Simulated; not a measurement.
# The self-interstitial Ca_i (8-fold void) in CaO (Fm-3m) at charge 0

Aim: the structure, spin and electronic states of Ca_i (8-fold void) in CaO (Fm-3m) with charge 0. The model is a cell of 54 host atoms with 1 Ca put in.

Method: plane-wave PAW DFT, r2SCAN; relaxation and single points of a defect supercell.

**1. Starting point**

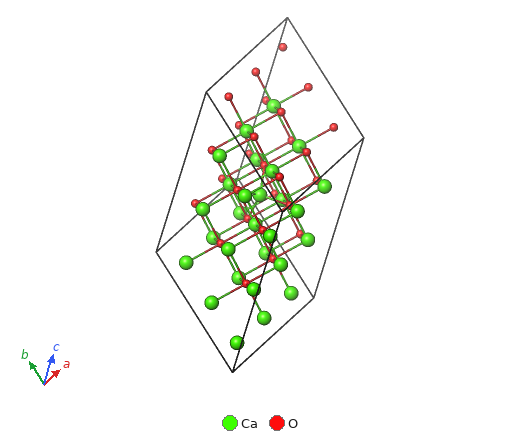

The starting structure, seen from a free direction (calcium green, oxygen red). Bonds to atoms that aren't drawn are left out.

The cell holds 55 atoms: 28 Ca and 27 O. Its edges and angles: a = 10.173 Å, b = 10.173 Å, c = 10.173 Å, α = 60.0°, β = 60.0°, γ = 60.0°. It derives from CaO (space group Fm-3m). Nearest the centre at fractional (0.083, 0.750, 0.750): Ca55 at 0.00 Å, O54 at 2.08 Å, Ca17 at 2.08 Å, Ca5 at 2.08 Å, O16 at 2.08 Å, O12 at 2.08 Å, Ca13 at 2.08 Å, Ca35 at 2.08 Å.

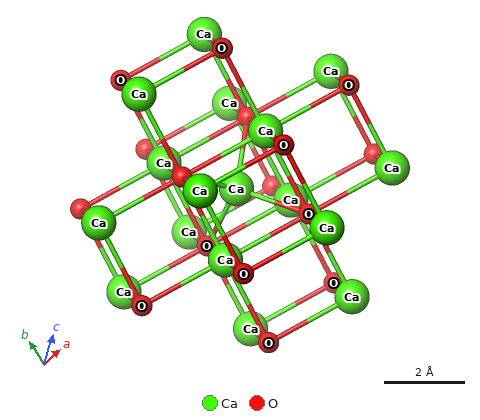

The atoms within 5 Å of the centre.

As a file:

```xyz
55
Lattice="0.0000 7.1931 7.1931 7.1931 0.0000 7.1931 7.1931 7.1931 0.0000" Properties=species:S:1:pos:R:3 pbc="T T T"
Ca    0.0000    0.0000    0.0000
O     2.3977    2.3977    2.3977
Ca    2.3977    2.3977    0.0000
O     4.7954    4.7954    2.3977
Ca    4.7954    4.7954    0.0000
O     7.1931    7.1931    2.3977
Ca    2.3977    0.0000    2.3977
O     4.7954    2.3977    4.7954
Ca    4.7954    2.3977    2.3977
O     7.1931    4.7954    4.7954
Ca    7.1931    4.7954    2.3977
O     9.5908    7.1931    4.7954
Ca    4.7954    0.0000    4.7954
O     7.1931    2.3977    7.1931
Ca    7.1931    2.3977    4.7954
O     9.5908    4.7954    7.1931
Ca    9.5908    4.7954    4.7954
O    11.9885    7.1931    7.1931
Ca    0.0000    2.3977    2.3977
O     2.3977    4.7954    4.7954
Ca    2.3977    4.7954    2.3977
O     4.7954    7.1931    4.7954
Ca    4.7954    7.1931    2.3977
O     7.1931    9.5908    4.7954
Ca    2.3977    2.3977    4.7954
O     4.7954    4.7954    7.1931
Ca    4.7954    4.7954    4.7954
O     7.1931    7.1931    7.1931
Ca    7.1931    7.1931    4.7954
O     9.5908    9.5908    7.1931
Ca    4.7954    2.3977    7.1931
O     7.1931    4.7954    9.5908
Ca    7.1931    4.7954    7.1931
O     9.5908    7.1931    9.5908
Ca    9.5908    7.1931    7.1931
O    11.9885    9.5908    9.5908
Ca    0.0000    4.7954    4.7954
O     2.3977    7.1931    7.1931
Ca    2.3977    7.1931    4.7954
O     4.7954    9.5908    7.1931
Ca    4.7954    9.5908    4.7954
O     7.1931   11.9885    7.1931
Ca    2.3977    4.7954    7.1931
O     4.7954    7.1931    9.5908
Ca    4.7954    7.1931    7.1931
O     7.1931    9.5908    9.5908
Ca    7.1931    9.5908    7.1931
O     9.5908   11.9885    9.5908
Ca    4.7954    4.7954    9.5908
O     7.1931    7.1931   11.9885
Ca    7.1931    7.1931    9.5908
O     9.5908    9.5908   11.9885
Ca    9.5908    9.5908    9.5908
O    11.9885   11.9885   11.9885
Ca   10.7896    5.9942    5.9942
```

Known beforehand: the electronic dielectric constant, 3.85, and the static one, 16.67, computed on the host (DFPT, PBEsol, on the r2SCAN cell), and a cell off the functional's own equilibrium shifts the ionic part.

The cell's shortest repeat is 10.2 Å.

The run is spin-polarised, with the moment locked to 2 μB.

**2. Relaxation, r2SCAN**

Each atom starts 0.05 Å or so off its site in a random direction: a symmetric start keeps its symmetry, and would miss off-centre moves and Jahn–Teller distortions. Forces are taken at one point at (¼, ¼, ¼). The moment is locked at 2 μB to get this spin state; other moments, where tried, are runs of their own.

Contents of q0_M2.relax/input.yaml:

```yaml
crystal:
  lattice:
    - [0.0, 2.39769239, 2.39769239]
    - [2.39769239, 0.0, 2.39769239]
    - [2.39769239, 2.39769239, 0.0]
  atoms:
    - { symbol: Ca, position: [0.0, 0.0, 0.0] }
    - { symbol: O, position: [0.5, 0.5, 0.5] }
  supercell: [3, 3, 3]
  defects: [{ interstitial: { symbol: Ca, position: [0.083333, 0.75, 0.75] } }]
basis:
  ecutwfc: 500
  xc_grid: 2
hamiltonian:
  xc: r2scan
  pseudopotentials: { kind: paw, paw: { folder: soft_1 } }
kpoints:
  mp_grid: { grid: [1, 1, 1], shift: [0.25, 0.25, 0.25] }
magnetization:
  spin_polarized: true
  initial_magnetization: 2
  spin_locking: { lock_magnetization: hard }
scf:
  occupations: { method: fixed }
  max_iter: 80
output:
  forces: true
  charged_corrections: { epsilon: 3.85, static_epsilon: 16.67 }
relax:
  f_tol: 0.02
  max_steps: 80
  random_displacement: { amplitude: 0.05, seed: 226 }
checkpoint:
  write: "../q0_M2.relax.run"
  compress: false
  write_wavefunctions: true
  write_every: 100000
```

The run is started by

```
dft run input.yaml --threads 8 --pin off --max-ram 15073MiB --backend cpu --events-out ev --progress --plain --runs-dir out
```

Numbers of over 12 decimals in the logs are rounded to 6 here.

Output:

```text
[... repeated set-up lines and file paths are left out, and long positions are rounded to six places ...]
Warning: This run holds its total moment fixed (magnetization.spin_locking.lock_magnetization: hard) and mixes its density by anderson or broyden (scf.mixing.algorithm, typed or taken by auto). [...]
Engine: dft, aarch64-unknown-linux-gnu
Pseudopotentials: kind: paw
Pseudopotential: Ca, paw, valence charge 10, recommended cutoff 500 eV (meta_gga), soft_1/Ca.paw
Pseudopotential: O, paw, valence charge 6, recommended cutoff 500 eV (meta_gga), soft_1/O.paw
Functional definition: r2SCAN
  parameter k0 = 0.174
  parameter k1 = 0.065
  parameter a1 = 4.9479
  exchange = r2scan_x(k0 = k0, k1 = k1, a1 = a1)
  correlation = r2scan_c
Crystal: 55 atoms, lattice volume = 744.345 Å³
Basis set: ecut = 500 eV, 18883 PW (Γ), exchange–correlation on 150×150×150 points (8 copies of the dense FFT grid, shifted against one another)
Bands: 277, of which v1, the nominal top of the filled ones, is band 221 counted from 1 (220 counted from 0)
Symmetry: 1 space group operations
k-points: 1
Non-local potential: Ca, projectors of the file, l = 0: 3, l = 1: 2, l = 2: 2
Non-local potential: O, projectors of the file, l = 0: 2, l = 1: 2, l = 2: 1
PAW form: soft (Blöchl's): semilocal exchange-correlation on the pseudo side does not see the compensation charge
PAW frozen core: Ca, regenerated for the run's functional (the file was generated under x = pbe(κ = 0.804, μ = 0.219515), c = pbe(β = 0.066725))
PAW frozen core: O, regenerated for the run's functional (the file was generated under x = pbe(κ = 0.804, μ = 0.219515), c = pbe(β = 0.066725))
PAW one-centre angular grid: Ca, 302 points (default); XC on 160 Gauss nodes
PAW one-centre angular grid: O, 302 points (default); XC on 160 Gauss nodes
Initial density: superposition of atomic densities (chi_scale 0.1, normalization cell, long waves kept (reshape's long-wave potential 0.29 eV rms))
Starting moments: Σ|m| = 2 μB on 55 of 55 sites
Initial wavefunctions: pseudopotential atomic-orbital guess
Functional: x = r2scan, c = r2scan; τ floored in thin density (d = 2e-4 eV/Å³)
SCF iter   1: F=—  HF=-66472.494281 eV  |F-HF|=—  |Δ(HF+E_count)|=         —  Δρ=6.51e-2 (↑6.25e-2 ↓6.51e-2)  dr2=2.58e2  dr2_τ=1.65e0  dr2_m=1.26e-1  M=2.000 μB ∫|m|=2.053 μB  β_m=1.20  ethr=3.10e-3  ⟨swp⟩=8.0  Hψ=3338  notcnv=0  defer=104
preconditioner: auto → Resta (q_TF=auto, 2.501 Å⁻¹)  ε∞=3.2  [insulator: Δε(μ)=0.146 eV  Ē_g=17.952 eV  n_scr=180 (ndim 8)  ℏωp=26.5 eV  f_vac=0.000  ε∞_Penn≈3.2]
spin=Collinear: Resta preconditioning applied to the charge; magnetization (m = ρ↑ − ρ↓) channel mixes plain (no charge-response kernel on spin).
SCF iter   2: F=—  HF=-66445.412906 eV  |F-HF|=—  |Δ(HF+E_count)|=    2.71e1  Δρ=2.06e-2 (↑1.96e-2 ↓2.06e-2)  dr2=1.20e1  dr2_τ=1.29e0  dr2_m=2.33e-1  M=2.000 μB ∫|m|=2.113 μB  β_m=1.20  ethr=3.10e-3  ⟨swp⟩=6.5  Hψ=1778  notcnv=0  defer=110  κ⁻¹=1.0e0(r=1)
SCF iter   3: F=—  HF=-66446.461755 eV  |F-HF|=—  |Δ(HF+E_count)|=    1.05e0  Δρ=1.40e-2 (↑1.38e-2 ↓1.40e-2)  dr2=6.41e0  dr2_τ=5.96e-2  dr2_m=4.06e-3  M=2.000 μB ∫|m|=2.077 μB  β_m=1.20  ethr=2.71e-3  ⟨swp⟩=2.0  Hψ=606  notcnv=0  defer=108  κ⁻¹=9.4e-3(r=2)
SCF iter   4: F=—  HF=-66447.386060 eV  |F-HF|=—  |Δ(HF+E_count)|=   9.24e-1  Δρ=7.36e-3 (↑7.36e-3 ↓7.25e-3)  dr2=1.69e0  dr2_τ=2.07e-2  dr2_m=3.14e-3  M=2.000 μB ∫|m|=2.041 μB  β_m=1.20  ethr=1.45e-3  ⟨swp⟩=2.0  Hψ=908  notcnv=0  defer=108  κ⁻¹=2.9e-3(r=3)
SCF iter   5: F=—  HF=-66447.857278 eV  |F-HF|=—  |Δ(HF+E_count)|=   4.71e-1  Δρ=3.52e-3 (↑3.41e-3 ↓3.52e-3)  dr2=2.18e-1  dr2_τ=5.21e-3  dr2_m=2.37e-3  M=2.000 μB ∫|m|=2.053 μB  β_m=1.20  ethr=3.82e-4  ⟨swp⟩=4.0  Hψ=890  notcnv=0  defer=108  κ⁻¹=3.4e-4(r=4)
SCF iter   6: F=—  HF=-66447.910221 eV  |F-HF|=—  |Δ(HF+E_count)|=   5.29e-2  Δρ=1.74e-3 (↑1.68e-3 ↓1.74e-3)  dr2=5.38e-2  dr2_τ=1.25e-3  dr2_m=7.07e-4  M=2.000 μB ∫|m|=2.049 μB  β_m=1.20  ethr=4.93e-5  ⟨swp⟩=4.0  Hψ=843  notcnv=0  defer=108  κ⁻¹=9.7e-5(r=5)
SCF iter   7: F=—  HF=-66447.924359 eV  |F-HF|=—  |Δ(HF+E_count)|=   1.41e-2  Δρ=5.78e-4 (↑5.35e-4 ↓5.78e-4)  dr2=7.46e-3  dr2_τ=1.87e-4  dr2_m=1.57e-4  M=2.000 μB ∫|m|=2.051 μB  β_m=1.20  ethr=1.22e-5  ⟨swp⟩=3.5  Hψ=916  notcnv=0  defer=108  κ⁻¹=2.9e-5(r=6)
SCF iter   8: F=—  HF=-66447.929666 eV  |F-HF|=—  |Δ(HF+E_count)|=   5.31e-3  Δρ=2.25e-4 (↑2.25e-4 ↓2.24e-4)  dr2=6.77e-4  dr2_τ=3.54e-5  dr2_m=4.40e-6  M=2.000 μB ∫|m|=2.052 μB  β_m=1.20  ethr=1.69e-6  ⟨swp⟩=3.0  Hψ=932  notcnv=0  defer=108  κ⁻¹=1.4e-6(r=7)
SCF iter   9: F=—  HF=-66447.930298 eV  |F-HF|=—  |Δ(HF+E_count)|=   6.32e-4  Δρ=1.27e-4 (↑1.27e-4 ↓1.27e-4)  dr2=1.85e-4  dr2_τ=1.17e-5  dr2_m=2.34e-6  M=2.000 μB ∫|m|=2.051 μB  β_m=1.20  ethr=1.53e-7  ⟨swp⟩=2.5  Hψ=832  notcnv=0  defer=108  κ⁻¹=3.3e-7(r=8)
SCF iter  10: F=—  HF=-66447.930569 eV  |F-HF|=—  |Δ(HF+E_count)|=   2.71e-4  Δρ=4.79e-5 (↑4.66e-5 ↓4.79e-5)  dr2=2.54e-5  dr2_τ=1.37e-6  dr2_m=2.26e-7  M=2.000 μB ∫|m|=2.050 μB  β_m=1.20  ethr=4.19e-8  ⟨swp⟩=2.5  Hψ=895  notcnv=0  defer=108  κ⁻¹=3.6e-6(r=8)
SCF iter  11: F=-66447.930592 eV  HF=-66447.930590 eV  |F-HF|=2.39e-6  |Δ(HF+E_count)|=   2.09e-5  Δρ=2.13e-5 (↑2.13e-5 ↓2.06e-5)  dr2=5.42e-6  dr2_τ=1.96e-7  dr2_m=3.92e-8  M=2.000 μB ∫|m|=2.050 μB  ethr=2.26e-9  ⟨swp⟩=4.0  Hψ=1450  notcnv=0
SCF 1 converged in 11 iterations: F = -66447.930592 eV  dr2 = 5.42e-6
  greatest PAW one-centre occupation: 0.995 electrons in one spin orbital (limit 2), on the Ca atom at site 54 (counted from 0), in its partial waves of l = 0
relax step   1: F+E_penalty+E_count = -66447.93059221 eV  Δ(F+E_penalty+E_count) = +0.000e0 eV  max|allowed force component| = 4.975e0 eV/Å  Δτ_max = 0.0000 Å  (11 SCF iters, dr2 threshold 1.00e-5 eV, accepted)
[... the SCF cycles and remarks between the steps are left out from here to the last step ...]
relax step   2: F+E_penalty+E_count = -66452.29229872 eV  Δ(F+E_penalty+E_count) = -4.362e0 eV  max|allowed force component| = 2.019e0 eV/Å  Δτ_max = 0.1949 Å  (9 SCF iters, dr2 threshold 1.00e-4 eV, accepted)
relax step   3: F+E_penalty+E_count = -66453.20587592 eV  Δ(F+E_penalty+E_count) = -9.136e-1 eV  max|allowed force component| = 7.468e-1 eV/Å  Δτ_max = 0.1824 Å  (8 SCF iters, dr2 threshold 1.00e-4 eV, accepted)
relax step   4: F+E_penalty+E_count = -66453.78896349 eV  Δ(F+E_penalty+E_count) = -5.831e-1 eV  max|allowed force component| = 1.543e-1 eV/Å  Δτ_max = 0.1066 Å  (8 SCF iters, dr2 threshold 7.63e-5 eV, accepted)
relax step   5: F+E_penalty+E_count = -66453.80473837 eV  Δ(F+E_penalty+E_count) = -1.577e-2 eV  max|allowed force component| = 7.938e-2 eV/Å  Δτ_max = 0.0144 Å  (8 SCF iters, dr2 threshold 1.49e-6 eV, accepted)
relax step   6: F+E_penalty+E_count = -66453.80126819 eV  Δ(F+E_penalty+E_count) = +3.470e-3 eV  max|allowed force component| = 2.666e-1 eV/Å  Δτ_max = 0.0423 Å  (10 SCF iters, rejected (line search))
relax step   7: F+E_penalty+E_count = -66453.80863073 eV  Δ(F+E_penalty+E_count) = -3.892e-3 eV  max|allowed force component| = 2.727e-2 eV/Å  Δτ_max = 0.0181 Å  (10 SCF iters, accepted)
SCF iter   1: F=—  HF=-66453.806144 eV  |F-HF|=—  |Δ(HF+E_count)|=         —  Δρ=1.44e-4 (↑1.44e-4 ↓1.39e-4)  dr2=7.53e-4  dr2_τ=1.10e-3  dr2_m=2.77e-6  M=2.000 μB ∫|m|=2.149 μB  β_m=1.20  ethr=2.07e-6  ⟨swp⟩=5.0  Hψ=970  notcnv=0  defer=107
SCF iter   2: F=—  HF=-66453.807532 eV  |F-HF|=—  |Δ(HF+E_count)|=   1.39e-3  Δρ=8.04e-5 (↑7.86e-5 ↓8.04e-5)  dr2=2.44e-4  dr2_τ=3.70e-6  dr2_m=1.84e-7  M=2.000 μB ∫|m|=2.149 μB  β_m=1.20  ethr=1.70e-7  ⟨swp⟩=2.0  Hψ=1034  notcnv=0  defer=107  κ⁻¹=1.0e0(r=1)
SCF iter   3: F=—  HF=-66453.807470 eV  |F-HF|=—  |Δ(HF+E_count)|=   6.17e-5  Δρ=4.33e-5 (↑4.29e-5 ↓4.33e-5)  dr2=5.37e-5  dr2_τ=9.36e-7  dr2_m=5.80e-8  M=2.000 μB ∫|m|=2.149 μB  β_m=1.20  ethr=5.53e-8  ⟨swp⟩=2.5  Hψ=799  notcnv=0  defer=98  κ⁻¹=5.8e-2(r=2)
SCF iter   4: F=—  HF=-66453.808969 eV  |F-HF|=—  |Δ(HF+E_count)|=   1.50e-3  Δρ=2.00e-5 (↑1.98e-5 ↓2.00e-5)  dr2=8.43e-6  dr2_τ=2.18e-7  dr2_m=3.45e-9  M=2.000 μB ∫|m|=2.149 μB  β_m=1.20  ethr=1.21e-8  ⟨swp⟩=2.0  Hψ=821  notcnv=0  defer=98  κ⁻¹=2.5e-3(r=3)
SCF iter   5: F=—  HF=-66453.808969 eV  |F-HF|=—  |Δ(HF+E_count)|=   8.48e-8  Δρ=7.95e-6 (↑7.95e-6 ↓7.74e-6)  dr2=1.00e-6  dr2_τ=4.14e-8  dr2_m=1.10e-8  M=2.000 μB ∫|m|=2.149 μB  β_m=1.20  ethr=1.91e-9  ⟨swp⟩=2.0  Hψ=839  notcnv=0  defer=98  κ⁻¹=5.2e-4(r=4)
SCF iter   6: F=—  HF=-66453.808969 eV  |F-HF|=—  |Δ(HF+E_count)|=   1.20e-7  Δρ=4.02e-6 (↑3.79e-6 ↓4.02e-6)  dr2=2.78e-7  dr2_τ=1.01e-8  dr2_m=1.29e-9  M=2.000 μB ∫|m|=2.149 μB  β_m=1.20  ethr=2.26e-10  ⟨swp⟩=2.0  Hψ=756  notcnv=0  defer=98  κ⁻¹=7.6e-5(r=5)
SCF iter   7: F=—  HF=-66453.808969 eV  |F-HF|=—  |Δ(HF+E_count)|=   4.19e-8  Δρ=1.55e-6 (↑1.55e-6 ↓1.44e-6)  dr2=3.93e-8  dr2_τ=1.59e-9  dr2_m=1.03e-9  M=2.000 μB ∫|m|=2.149 μB  β_m=1.20  ethr=2.26e-11  ⟨swp⟩=3.0  Hψ=1446  notcnv=0  κ⁻¹=3.0e-5(r=6)
SCF iter   8: F=-66453.808969 eV  HF=-66453.808969 eV  |F-HF|=1.44e-9  |Δ(HF+E_count)|=   1.17e-8  Δρ=8.19e-7 (↑8.16e-7 ↓8.19e-7)  dr2=1.04e-8  dr2_τ=3.68e-10  dr2_m=3.17e-11  M=2.000 μB ∫|m|=2.149 μB  ethr=8.88e-12  ⟨swp⟩=2.5  Hψ=1006  notcnv=0
SCF 8 converged in 8 iterations: F = -66453.808969 eV  dr2 = 1.04e-8
relax step   8: F+E_penalty+E_count = -66453.80896950 eV  Δ(F+E_penalty+E_count) = -3.388e-4 eV  max|allowed force component| = 1.191e-2 eV/Å  Δτ_max = 0.0032 Å  (8 SCF iters, accepted)
NSCF: frozen V_eff on 1 k-points
the band table was solved once a step of the walk had ended and its energy, with any forces and stress, was formed, with the checks that follow a solve (2506 applications of the Hamiltonian). They found nothing against the state; [...]
iter 1 solved again at ethr=2.38e-12 eV; its pass at ethr=3.10e-3 eV (dr2=1.05e-8 eV) is discarded
SCF iter   1: F=—  HF=-66453.808969 eV  |F-HF|=—  |Δ(HF+E_count)|=         —  Δρ=8.20e-7 (↑8.17e-7 ↓8.20e-7)  dr2=1.04e-8  dr2_τ=3.68e-10  dr2_m=3.24e-11  M=2.000 μB ∫|m|=2.149 μB  β_m=1.20  ethr=2.38e-12  ⟨swp⟩=3.0  Hψ=1981  notcnv=0
SCF iter   2: F=-66453.808969 eV  HF=-66453.808969 eV  |F-HF|=1.63e-9  |Δ(HF+E_count)|=   1.44e-9  Δρ=5.99e-7 (↑5.99e-7 ↓5.99e-7)  dr2=5.44e-9  dr2_τ=2.15e-10  dr2_m=2.67e-12  M=2.000 μB ∫|m|=2.149 μB  ethr=2.36e-12  ⟨swp⟩=2.0  Hψ=1004  notcnv=0
SCF 9 converged in 2 iterations: F = -66453.808969 eV  dr2 = 5.44e-9
NSCF: frozen V_eff on 1 k-points
the band table was solved once a step of the walk had ended and its energy, with any forces and stress, was formed, with the checks that follow a solve (1767 applications of the Hamiltonian). They found nothing against the state; [...]
SCF converged after 2 iterations
Stability not checked: this state was not tested for a lower state beside it, because the mixer in use, unlike msr1, does not test its closes by its own steps (another_mixer; see scf.mixing.algorithm and scf.lower_state_search)
Magnetization: 2.0000 μB (222.0000 up, 220.0000 down)
Absolute magnetization: 2.1533 μB (∫|ρ↑−ρ↓|, with the PAW one-centre terms)
Spin contamination: 0.0012 ħ² per cell (⟨S²⟩ above its minimum at these occupations)
Per-site moments (μB) at R_I (Å): [(0.019853, 0.978249), (-0.000981792, 0.978810), (0.019713, 0.977568), [... 52 left out ...]
Free energy (F): -66453.808969 eV
Harris-Foulkes:  -66453.808969 eV  (|F-HF|=1.63e-9)
Internal energy: -66453.808969 eV  (E = F + TS)
E sigma→0 (E₀):  -66453.808969 eV
Fermi energy:    12.153539 (↑ 12.153539, ↓ 7.617835) eV
--- Per-component energies (eV) ---
  E_band       = -3008.106560
  E_kinetic    = 11820.704480
  E_local      = -24435.429167  (includes V_loc(G=0)·N_el)
  E_nonlocal   = 3908.533760
  E_hartree    = 8135.080748
  E_xc         = -5541.536362
  E_vxc        = -7889.187901  (∫ρ·V_xc dr)
  E_paw        = -28841.259755  (= ΣΔE_a)
  E_vpaw       = -3165.907241  (= ΣTr[D̂ρ^β])
  E_aug_tail   = 0.007257  (compensation charges beyond the density's cutoff)
  E_vtau       = 483.010588  (kinetic-family band-sum trace: ∫τ·v_τ [+ j·A + Jᵃ·Aᵃ] dr)
  E_ewald      = -31492.868885
  E_core_change = -7.041045  (= ΣΔE_core)
  E_smearing   = -0.000000  (= −TS)
  E_closure    = -0.000000  (closes the sum)
  Σ components = -66453.808969   (vs F -66453.808969, Δ=0.00e0)
--- Forces (eV/Å), atoms counted from 1 ---
  atom   1  Ca     0.00553764     0.00052272     0.00038048
  atom   2  O     -0.00087322    -0.00048811    -0.00001565
  [... 2 atoms left out ...]
  atom   5  Ca    -0.00249023    -0.00178306    -0.00428492
  [... 6 atoms left out ...]
  atom  12  O     -0.00527110     0.00469472    -0.00426016
  atom  13  Ca    -0.00519078    -0.00294408    -0.00311589
  [... 2 atoms left out ...]
  atom  16  O     -0.00587157    -0.00115719     0.00459469
  atom  17  Ca     0.00233080     0.00411839     0.00100226
  atom  18  O      0.00087312     0.00403901     0.00566254
  [... 16 atoms left out ...]
  atom  35  Ca    -0.00246912    -0.00145308    -0.00480732
  [... 12 atoms left out ...]
  atom  48  O     -0.00222607    -0.00116289     0.00224807
  [... 5 atoms left out ...]
  atom  54  O     -0.00171868     0.00014047    -0.00291762
  atom  55  Ca     0.00813031    -0.00752289    -0.00509038
  max |Σ_I F_I| component: 2.70e-2 eV/Å
--- Band table (eV) ---
  k-point 0 ↑: bands = ["-32.0158", "-31.5955", "-31.5935", "-31.5932", [... 269 left out ...] "15.9754", "16.0452", "16.0454", "16.2009"]
  k-point 0 ↓: bands = ["-31.8893", "-31.5106", "-31.5087", "-31.5086", [... 269 left out ...] "16.0455", "16.1118", "16.1119", "16.2818"]
--- Relaxed structure (8 steps of the walk, 7 accepted, 0 SCFs on fresh bases) ---
  F+E_penalty+E_count = -66453.80896950 eV   max|allowed force component| = 1.191e-2 eV/Å
  atoms:
    - { symbol: Ca, position: [6.47773983280621e-5, 0.000378, 0.000617] }
    - { symbol: O, position: [0.167319, 0.166443, 0.166723] }
    [... 2 atoms left out ...]
    - { symbol: Ca, position: [-0.014476, 0.045054, 0.651385] }
    [... 6 atoms left out ...]
    - { symbol: O, position: [0.170057, 0.490867, 0.835896] }
    - { symbol: Ca, position: [-0.014470, 0.651158, 0.045372] }
    [... 2 atoms left out ...]
    - { symbol: O, position: [0.169931, 0.835689, 0.491166] }
    - { symbol: Ca, position: [-0.014686, 0.650967, 0.651114] }
    - { symbol: O, position: [0.169871, 0.835526, 0.835851] }
    [... 16 atoms left out ...]
    - { symbol: Ca, position: [0.379593, 0.651101, 0.651346] }
    [... 12 atoms left out ...]
    - { symbol: O, position: [0.831743, 0.497301, 0.832805] }
    [... 5 atoms left out ...]
    - { symbol: O, position: [0.825403, 0.835695, 0.835796] }
    - { symbol: Ca, position: [0.083597, 0.748928, 0.749276] }
```

Elapsed: 5.9 min, on 8 threads of Arm Neoverse N1, shared host; peak memory 3.3 GiB.

[end of part 1 of 2]

[Logs are printed without paths, hosts, clocks, repeated set-up lines and the standing remarks that a program may print on its own settings, such as how far it seeks lower states.]

[Hosts, paths, dates, database ids (printed as entryN), source tags and the programs' standing remarks are cut or masked in the printed files.]

[A defect's name tells the site on which it was built; relaxed atoms can leave that site.]

[For some hosts the program warned that the k-mesh of the response run may be too coarse for force constants and the static dielectric constant; such warnings are not shown here.]
